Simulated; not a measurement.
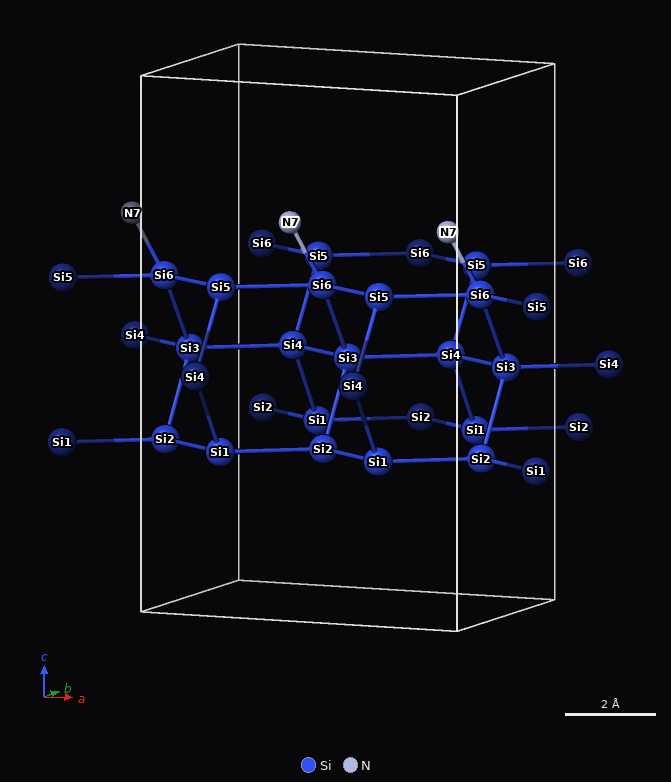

Fig. 1: The starting structure (ball-and-stick view of the 2 × 1 repeat of the cell, with the vacuum cut short, seen slightly off an axis; neighbours outside the cell are drawn fainter; atoms are numbered from 1 in the order of the input). An atom can appear more than once, as a periodic image.

**Si6N: geometry relaxation (part 1 of 4)**

Si6N (slab, 7 atoms in the cell), computed with DFT PBE, scalar-relativistic, plane waves, PAW, PAW set soft_1, spin-polarised.

The structure derives from an entry of the Crystallography Open Database. The input holds or restrains some coordinates. Forces given for the steps count only the free coordinates. Figures and captions count atoms from 1; the log counts them from 0 in places.

### Input
```yaml
crystal:
  lattice:
    - [3.8675355695, 0.0, 0.0]
    - [0.0, 5.4695212554, 0.0]
    - [0.0, 0.0, 19.2238421361]
  atoms:
    - { symbol: Si, position: [0.5, 0.0, 0.2080749505] }
    - { symbol: Si, position: [0.0, 0.25, 0.2080749505] }
    - { symbol: Si, position: [0.0, 0.5024402202, 0.3062860998] }
    - { symbol: Si, position: [0.5, 0.7475597798, 0.3062860998] }
    - { symbol: Si, position: [0.5, 0.0098635024, 0.4017845174] }
    - { symbol: Si, position: [0.0, 0.2401364976, 0.4017845174] }
    - { symbol: "N", position: [0.8333333333, 0.1765301691, 0.4758952626], spin: 3.0 }
basis:
  ecutwfc: 420
kpoints:
  mp_grid: { grid: [7, 5, 1] }
hamiltonian:
  xc: pbe
  pseudopotentials: { kind: paw, paw: { folder: soft_1 } }
scf:
  occupations: { method: gaussian, width: 0.05 }
output:
  forces: true
  eigenvalues: true
  populations: true
  write_density: true
  write_potential: true
  elf: true
  volumetric_format: npy
magnetization:
  spin_polarized: true
relax:
  adjacent_minimum: "off"
  f_tol: 0.025
  max_steps: 16
  constraints: [{ sites: [0, 1, 2, 3, 4, 5] }, { sites: [6], fix: xy }]
efield:
  axis: 3
  dipole_correction: true
  ramp_width: 0.04
```

Machine: 2 threads of Arm Neoverse V2, 24 GiB of memory available, shared host.

Launched with:
```bash
dft run input.yaml --threads 2 --pin off --max-ram 6144MiB --backend cpu --events-out ev --progress --plain --runs-dir out
```

### Output
```
Engine: dft, aarch64-unknown-linux-gnu
Pseudopotentials: kind: paw
Pseudopotential: Si, paw, valence charge 4, recommended cutoff 420 eV (normal), [file]
Pseudopotential: N, paw, valence charge 5, recommended cutoff 420 eV (normal), [file]
Functional definition: PBE
  parameter kappa = 0.804
  parameter beta = 0.06672455060314922
  exchange = pbe_x(kappa = kappa, mu = beta*pi^2/3)
  correlation = pbe_c(beta = beta)
Crystal: 7 atoms, lattice volume = 406.653 Å³
Basis set: ecut = 420 eV, 7971 PW (Γ), exchange–correlation on 54×80×270 points (8 copies of the dense FFT grid, shifted against one another)
Bands: 23, of which v1, the nominal top of the filled ones, is band 15 counted from 1 (14 counted from 0)
Symmetry: 1 space group operations
k-points: 18 of 35 (time reversal used)
Non-local potential: Si, projectors of the file, l = 0: 2, l = 1: 2, l = 2: 1
Non-local potential: N, projectors of the file, l = 0: 2, l = 1: 2, l = 2: 1
PAW form: soft (Blöchl's): semilocal exchange-correlation on the pseudo side does not see the compensation charge
PAW one-centre angular grid: Si, 110 points (default); XC on 64 Gauss nodes
PAW one-centre angular grid: N, 110 points (default); XC on 64 Gauss nodes
Initial density: superposition of atomic densities (neutral atoms: chi_scale 0, normalization atom)
Starting moments: Σ|m| = 3 μB on 1 of 7 sites
Initial wavefunctions: pseudopotential atomic-orbital guess
Functional: x = pbe(κ = 0.804, μ = 0.2195149727645171), c = pbe(β = 0.06672455060314922)
```

Run time: the PBE relaxation behind this (7 atoms in its input) took 2.2 min of wall time on 2 threads of Arm Neoverse V2. The machine was shared, so the time is rough. The program was a development build.
